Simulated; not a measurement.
# Charge state +1 of V_I in CaI2 (P-3m1), part 2 of 2

Aim: the structure, spin and electronic states of V_I in CaI2 (P-3m1) with charge +1. The model is a cell of 54 host atoms with 1 I taken out.

Plane-wave PAW DFT, PBEsol and PBEsol with spin-orbit coupling; relaxation and single points of a defect supercell at fixed charge in a uniform background.

So far: Starting point; Relaxing the atoms, PBEsol.

### 3. Single point on the relaxed structure

Level of this step: plane-wave PAW DFT, PBEsol; single point of a supercell at fixed charge in a uniform background; PAW set soft_1.

The energy is taken again at one point at (¼, ¼, ¼), on the same structure. This run also reports how far each state near the gap is spread.

The sampling is now one point at (¼, ¼, ¼).

qp1.semi/input.yaml

```yaml
crystal:
  checkpoint: "../qp1.relax.run"
  host: checkpoint
total_charge: 1
basis:
  ecutwfc: 420
  xc_grid: 2
hamiltonian:
  xc: pbesol
  pseudopotentials: { kind: paw, paw: { folder: soft_1 }, xc_functional: pbe }
kpoints:
  mp_grid: { grid: [1, 1, 1], shift: [0.25, 0.25, 0.25] }
scf:
  occupations: { method: fixed }
  max_iter: 60
output:
  forces: true
  charged_corrections:
    epsilon: [3.92, 3.92, 3.49]
    static_epsilon: [6.75, 6.75, 4.08]
    defect_position: [0.555556, 0.444444, 0.37644]
  eigenvalues: true
  eigenstates: { localisation: true }
  populations: true
checkpoint:
  read: "../qp1.relax.run"
  write: "../qp1.semi.run"
  compress: false
  write_wavefunctions: false
  write_every: 100000
```

Launch:

```console
$ dft run input.yaml --threads 5 --pin off --max-ram 65945MiB --backend cuda --events-out ev --progress --plain --runs-dir out
```

Numbers of over 12 decimals in the logs are rounded to 6 here.

Log:

```text
[...]
crystal.checkpoint: the structure is that of <dir>, a `relax` run, at its step 5: its result, under pbesol at a charge of 1 e; 53 atoms read, 0 with a starting moment; crystal.structure_sha256 for this input is
[...]
GPU FFT provider: cuFFT
GPU libraries: cuBLAS 13.8.2, cuFFT 12.4.0, cuSOLVER 12.3.4
Crystal: 53 atoms, lattice volume = 2182.153 Å³
Basis set: ecut = 420 eV, 42707 PW (Γ), exchange–correlation on 180×180×192 points (8 copies of the dense FFT grid, shifted against one another)
Bands: 465, of which v1, the nominal top of the filled ones, is band 387 counted from 1 (386 counted from 0)
Symmetry: 1 space group operations
[...]
k-points: 1
[...]
Stability of the state it starts from, as read at its close in the unpolarized treatment: not read negative (Ritz values of 1 − χ₀K, real part plus size of imaginary part, from 1.1 to 2.0, by its mixing steps under no symmetry)
[...]
GPU buffer pool allocated for 777600 grid points (all kernels)
[...]
iter 1 solved again at ethr=2.20e-6 eV; its pass at ethr=3.10e-3 eV (dr2=1.70e-2 eV) is discarded
[...]
SCF iter   6: F=-292512.224974 eV  HF=-292512.224974 eV  |F-HF|=2.12e-7  |Δ(HF+E_count)|=   8.01e-7  Δρ=1.50e-6  dr2=8.56e-8  ethr=1.29e-11  ⟨swp⟩=22.0  Hψ=3958  notcnv=0
SCF 1 converged in 6 iterations: F = -292512.224974 eV  dr2 = 8.56e-8
[...]
SCF converged after 6 iterations
Free energy (F): -292512.224974 eV
[...]
Internal energy: -292512.224974 eV  (E = F + TS)
E sigma→0 (E₀):  -292512.224974 eV
Fermi energy:    3.757630 eV
[...]
--- Forces (eV/Å), atoms counted from 1 ---
  atom   1  Ca     0.00024586    -0.00045879    -0.00490567
  atom   2  I     -0.00307648    -0.00022907     0.03158510
  [... 6 atoms left out ...]
  atom   9  I     -0.00199421    -0.00174123    -0.02557262
  [... 13 atoms left out ...]
  atom  23  I     -0.00231280    -0.01101396     0.02765532
  [... 3 atoms left out ...]
  atom  27  Ca     0.01448883     0.00156829    -0.01632551
  atom  28  I     -0.01658148     0.00949605     0.03670543
  [... 3 atoms left out ...]
  atom  32  I      0.00048690     0.00400388    -0.02509922
  [... 11 atoms left out ...]
  atom  44  I      0.00604467    -0.00178189    -0.02482924
  atom  45  Ca    -0.00820207     0.00603028    -0.00655410
  atom  46  I      0.00846913     0.00756218     0.02816447
  [... 3 atoms left out ...]
  atom  50  I      0.00080007     0.00838431    -0.01588897
  atom  51  Ca     0.00443104    -0.01374050    -0.01608701
  [... 2 atoms left out ...]
  max |Σ_I F_I| component: 1.46e-5 eV/Å
[...]
F Makov-Payne    = n/a  (the rows are of the electrons' constant alone; dft place-levels tells what screens the charge)
[...]
--- Band table (eV) ---
[...]
--- Löwdin populations: 53 sites ---
  site symbol       q [e]
     0     Ca      8.4788
     1      I     17.5992
  [... 6 atoms left out ...]
     8      I     17.5817
  [... 13 atoms left out ...]
    22      I     17.5861
  [... 3 atoms left out ...]
    26     Ca      8.4567
    27      I     17.5861
  [... 3 atoms left out ...]
    31      I     17.5817
  [... 11 atoms left out ...]
    43      I     17.5818
    44     Ca      8.4567
    45      I     17.5861
  [... 3 atoms left out ...]
    49      I     17.5826
    50     Ca      8.4566
  [... 2 atoms left out ...]
  spilling = 0.007450 (of n_electrons = 774.000000)
```

The job ended after 4.5 s (1 × NVIDIA H100 80GB HBM3 with 5 threads of AMD EPYC 7R13 (Zen 3), shared host; peak memory 1.7 GiB; 12 s of CPU time).

In the SCF lines HF is the Harris–Foulkes energy and dr2 the Hartree energy of the density residual, in eV; the loop may stop once dr2 is under the threshold and the program's other checks hold. Hψ counts applications of the Hamiltonian.

Under PBEsol at one point at (¼, ¼, ¼) the largest force component on this structure is 0.04 eV/Å.

States next to the filling edge at the first k-point, on the run's own zero (eigenstates.tsv). The participation number counts the atoms that a state is spread over, of 53; bands count from 0.

```tsv
spin	band	energy (eV)	occupation	participation	largest share on	share
both	381	3.577	2.00	21.6	I18	0.06
both	382	3.581	2.00	22.1	I31	0.06
both	383	3.646	2.00	21.8	I29	0.09
both	384	3.688	2.00	24.2	I31	0.07
both	385	3.740	2.00	24.1	I18	0.06
both	386	3.758	2.00	26.6	I41	0.06
both	387	7.308	0.00	10.2	Ca27	0.17
both	388	7.338	0.00	13.9	Ca45	0.13
both	389	7.363	0.00	17.4	Ca45	0.10
both	390	7.508	0.00	8.9	Ca4	0.23
both	391	7.710	0.00	14.6	Ca45	0.16
```

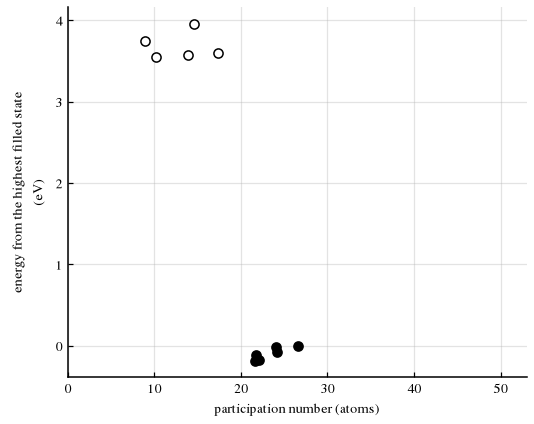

States next to the filling edge at the first k-point: energy against spread. Filled marks are occupied, open marks empty.

Under PBEsol at one point at (¼, ¼, ¼), the highest filled state is spread over 27 of 53 atoms, and the lowest empty one, 3.55 eV above it, is spread over 10 of 53 atoms.

Löwdin populations of the atoms near the centre, and their excess over far atoms of the same element, which can also hold differences between inequivalent host sites (the log counts sites from 0):

```tsv
atom	distance from the centre (Å)	electrons	excess
Ca51	3.41	8.457	-0.024
Ca45	3.42	8.457	-0.023
Ca27	3.42	8.457	-0.023
I46	4.21	17.586	-0.009
I28	4.21	17.586	-0.009
I23	4.21	17.586	-0.009
I32	4.39	17.582	-0.014
I50	4.39	17.583	-0.013
```

### 4. Levels and charges at this geometry, PBEsol with spin-orbit coupling

Spin–orbit coupling can split band edges and defect states; the structure is kept. This run also reports how far each state near the gap is spread.

qp1.soc/input.yaml

```yaml
crystal:
  checkpoint: "../qp1.relax.run"
  host: checkpoint
total_charge: 1
basis:
  ecutwfc: 420
  xc_grid: 2
hamiltonian:
  xc: pbesol
  pseudopotentials: { kind: paw_fr, paw: { folder: soft_1 }, xc_functional: pbe }
kpoints:
  mp_grid: { grid: [1, 1, 1], shift: [0.25, 0.25, 0.25] }
magnetization:
  noncollinear: true
  spin_orbit: true
scf:
  occupations: { method: fixed }
  max_iter: 60
output:
  forces: true
  charged_corrections:
    epsilon: [3.92, 3.92, 3.49]
    static_epsilon: [6.75, 6.75, 4.08]
    defect_position: [0.555556, 0.444444, 0.37644]
  eigenvalues: true
  eigenstates: { localisation: true }
  populations: true
checkpoint:
  write: "../qp1.soc.run"
  compress: false
  write_wavefunctions: false
  write_every: 100000
```

Log:

```text
[...]
non-collinear run that drives no moment, with spin-orbit: no starting moment large enough to seed its density (crystal.atoms[].spin), no starting occupations that ask for one, no magnetisation constraint and no magnetic field, so the semilocal B_xc is pinned [...]
[...]
GPU FFT provider: cuFFT
GPU libraries: cuBLAS 13.8.2, cuFFT 12.4.0, cuSOLVER 12.3.4
Crystal: 53 atoms, lattice volume = 2182.153 Å³
Basis set: ecut = 420 eV, 42707 PW (Γ), exchange–correlation on 180×180×192 points (8 copies of the dense FFT grid, shifted against one another)
Bands: 930, of which v1, the nominal top of the filled ones, is band 774 counted from 1 (773 counted from 0)
Symmetry: 1 space group operations + 1 with time reversal
k-points: 1
Projection manifold: j_resolved (fully-relativistic pseudo-atomic orbitals)
[...]
[... 11 atoms left out ...]
  atom  44  I      0.00588158    -0.00103557    -0.03301750
  atom  45  Ca    -0.01008788     0.00711515    -0.00874108
  atom  46  I      0.00851955     0.00758710     0.03535527
  [... 3 atoms left out ...]
  atom  50  I      0.00126551     0.00798188    -0.02406635
  atom  51  Ca     0.00446265    -0.01598352    -0.01835486
  [... 2 atoms left out ...]
  max |Σ_I F_I| component: 7.93e-5 eV/Å
[...]
--- Band table (eV) ---
[...]
--- Löwdin populations: 53 sites ---
  site symbol       q [e]
     0     Ca      8.4798
     1      I     17.5974
  [... 6 atoms left out ...]
     8      I     17.5798
  [... 13 atoms left out ...]
    22      I     17.5843
  [... 3 atoms left out ...]
    26     Ca      8.4580
    27      I     17.5844
  [... 3 atoms left out ...]
    31      I     17.5798
  [... 11 atoms left out ...]
    43      I     17.5799
    44     Ca      8.4581
    45      I     17.5843
  [... 3 atoms left out ...]
    49      I     17.5807
    50     Ca      8.4580
  [... 2 atoms left out ...]
  spilling = 0.007506 (of n_electrons = 774.000000)
[key lines of the parts left out:]
SCF converged after 12 iterations
Magnetization: |M| = 0.0000 μB,  M = (+0.0000, +0.0000, +0.0000) μB
Free energy (F): -292616.644911 eV
Fermi energy:    4.062825 eV
```

It took 18 s on 1 × NVIDIA H100 80GB HBM3 with 5 threads; peak memory 6.8 GiB.

Under PBEsol with spin-orbit coupling at one point at (¼, ¼, ¼) the largest force component on this structure is 0.04 eV/Å.

Under PBEsol with spin-orbit coupling at one point at (¼, ¼, ¼), the highest filled state is spread over 26 of 53 atoms, and the lowest empty one, 3.24 eV above it, is spread over 10 of 53 atoms.

From the caveats of place-levels on the PBEsol with spin-orbit coupling run of this state at one point at (¼, ¼, ¼), each cut to its opening words:

- charge +1: how wide its charge is, is not read beside other atoms or cores, and a band state would take no correction
- charge +1: its alignment with the host at atomic sites is doubtful: the mean over the far sites moves by -0.1109 eV from their farther parts to their nearer, more than [...]
- charge +1: its displacements don't fall off away from the defect: farther atoms stand 0.012 Å off the host's places

### 5. Outcome

| Quantity | Value |
| --- | --- |
| charge | +1 |
| energy gained in the first finished relaxation of this state as set up | 0.76 eV, from the randomly displaced start |
| largest displacement from the ideal sites (PBEsol) | 0.32 Å |
| atoms nearest to the centre (PBEsol) | Ca 3.41, Ca 3.42, Ca 3.42, I 4.21, I 4.21, I 4.21 Å |
| correction by place-levels, image charge and alignment (PBEsol with spin-orbit coupling) | 0.07 eV |
| highest filled state at the first k-point (PBEsol, one point at (¼, ¼, ¼)) | spread over 27 of 53 atoms |
| lowest empty state at the first k-point (PBEsol, one point at (¼, ¼, ¼)) | 3.55 eV above it, spread over 10 of 53 atoms |
| highest filled state at the first k-point (PBEsol with spin-orbit coupling, one point at (¼, ¼, ¼)) | spread over 26 of 53 atoms |
| lowest empty state at the first k-point (PBEsol with spin-orbit coupling, one point at (¼, ¼, ¼)) | 3.24 eV above it, spread over 10 of 53 atoms |

What this shows: At charge +1 the cell relaxes by 0.76 eV from its start (a figure that depends in part on that start) in its first finished relaxation; after the last one (PBEsol) atoms stand up to 0.32 Å from the ideal sites; at the first k-point (PBEsol, one point at (¼, ¼, ¼)) the highest filled state is spread over 27 of 53 atoms and the lowest empty one lies 3.55 eV above it. place-levels (PBEsol with spin-orbit coupling) holds charge +1 at 0 μB, and puts (+1/0) at 2.28 eV above the valence top, with a gap of 3.20 eV. The energy fell by 0.757 eV from the randomly displaced start; against the sites as typed, Ca45 ends farthest off, by 0.32 Å. Limits (PBEsol results): one k-point off the zone centre stands for the whole zone; PBEsol makes the gap too small and tends to spread out bound carriers; spin–orbit coupling, which can matter with heavy atoms, is left out.

[Logs are printed without paths, hosts, clocks, repeated set-up lines and the standing remarks that a program may print on its own settings, such as how far it seeks lower states.]

[Hosts, paths, dates, database ids (printed as entryN), source tags and the programs' standing remarks are cut or masked in the printed files.]

[A defect's name tells the site on which it was built; relaxed atoms can leave that site.]

[For some hosts the program warned that the k-mesh of the response run may be too coarse for force constants and the static dielectric constant; such warnings are not shown here.]
